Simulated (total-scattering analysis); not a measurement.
# Structure factor of aqueous FeCl₂, 2.0 mol/kg

933 atoms of aqueous FeCl₂, 2.0 mol/kg at 300 K were simulated by classical molecular dynamics, divalent ions of Li, Roberts, Chakravorty and Merz (J. Chem. Theory Comput. 9, 2733 (2013)); Joung-Cheatham ions (J. Phys. Chem. B 112, 9020 (2008)); SPC/E water (Berendsen, Grigera and Straatsma, J. Phys. Chem. 91, 6269 (1987)). The density is 1.18 g/cm³. All curves are averages over 12.5 ps.

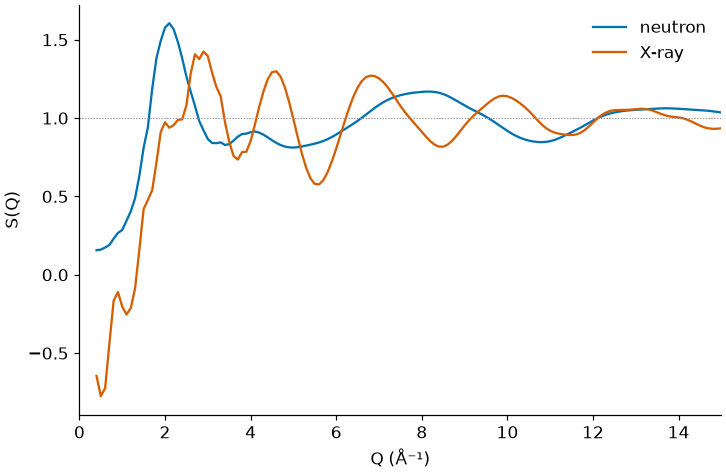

The X-ray curve is highest at Q = 2.93 Å⁻¹ (S ≈ 1.4), the neutron curve at 2.09 Å⁻¹ (S ≈ 1.6). The two differ because they weigh the pairs of atoms differently: O–O counts for 43 % with X-rays (at Q = 0, by the numbers of electrons) and 8 % with neutrons, H–H for 3 % and 44 %. For neutrons all hydrogen is taken as deuterium. The first clear peak of the X-ray curve, at 2.93 Å⁻¹, stands for a repeat length of 2π/Q = 2.14 Å. Beyond 6 Å⁻¹ the maxima of the X-ray curve follow one another every 3.10 Å⁻¹ or so. Such a ripple comes from one sharp distance of about 2π/3.10 = 2.0 Å: the nearest Fe–O pairs, 2.03 Å apart. S(Q) may fall below zero in this (Faber–Ziman) form, because a smooth part from the difference between the atoms, ⟨f²⟩ − ⟨f⟩², is taken off first.

| pair (the largest shares) | share for X-rays at Q = 0 (%) | share for neutrons (%) |
| --- | --- | --- |
| H–H | 2.7 | 43.6 |
| O–O | 43.0 | 8.3 |
| O–H | 21.5 | 38.0 |
| Cl–O | 13.4 | 2.0 |
| Fe–O | 10.3 | 1.0 |
| Cl–H | 3.4 | 4.6 |

Measured cost: 73 s on 1 thread of Arm Neoverse V2, shared host (LAMMPS, dynamics of 21767 steps in all, Fe11H600Cl22O300, 933 atoms).
